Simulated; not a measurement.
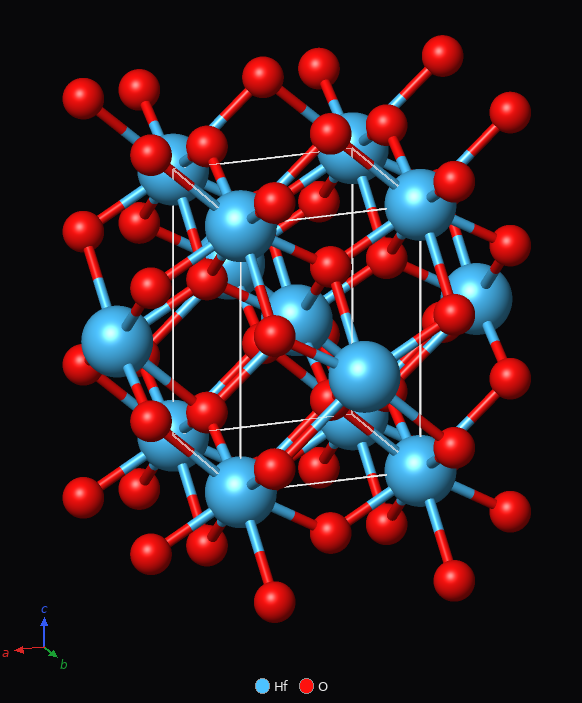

The figure gives a ball-and-stick picture of the atoms, viewed from a general direction. The edges of the conventional unit cell are marked. Neighbours across the faces are drawn wherever a bond reaches them.

HfO2, space group P4_2/nmc (No. 137), a = 3.60 Å, b = 3.60 Å, c = 5.26 Å, α = 90.00°, β = 90.00°, γ = 90.00°.

Calculation details: DFT PBE, spin-orbit coupling, plane waves, PAW; plane-wave cutoff 420 eV, a 6×6×4 grid in reciprocal space, Gaussian smearing of 0.02 eV, no moments seeded, so the run stays non-magnetic, spinor wavefunctions.

Question: Predict the gap.

Answer: An insulator at this level, with a gap of 4.67 eV on the k-mesh (the true edges may lie between mesh points, so the gap can be somewhat smaller).

Starting structure: a structure listed in the Materials Project. Earlier steps of the study may have refined or changed the cell and positions. A calculation with the program used it as input.

Time and hardware: a run of the calculation behind this (6 atoms in its input, 2 SCF iterations) took 36 s on 2 threads of Arm Neoverse V2, with a peak memory of 0.68 GiB. The host was shared, so the time is rough. The program was a development build.
